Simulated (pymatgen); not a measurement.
# Two forms of HgI₂ told apart by their powder lines

HgI₂ is shown here in two structures: orthorhombic Cmc2₁ with a = 4.734 Å, b = 7.408 Å and c = 13.943 Å, and tetragonal I4₁/amd with a = 8.776 Å and c = 24.732 Å. Both are simulations from the crystal structure: X-rays of 0.7749 Å, from 0° to 20°, kinematic theory, the atoms at rest. Lines under 1 % of the strongest are left out.

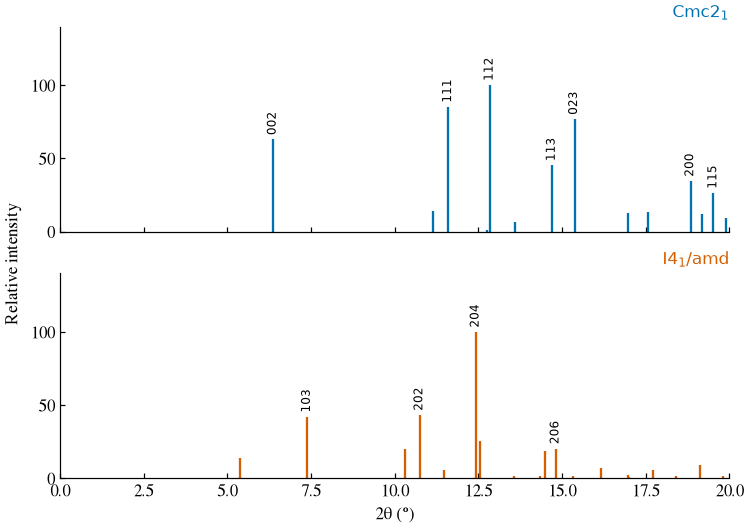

A line at 6.37° (63 %) points to Cmc2₁: I4₁/amd has none within 0.6° of it. A line at 7.39° (42 %) points to I4₁/amd: Cmc2₁ has none within 0.6° of it. The Cmc2₁ form takes 40.7 Å³ an atom, the I4₁/amd form 39.7 Å³. The simulation doesn't tell which of the two is stable.

Wall times of the underlying runs (pymatgen, X-ray powder pattern, HgI2): 2 runs, 1.6 s each, on 1 thread of Arm Neoverse V1, shared host.
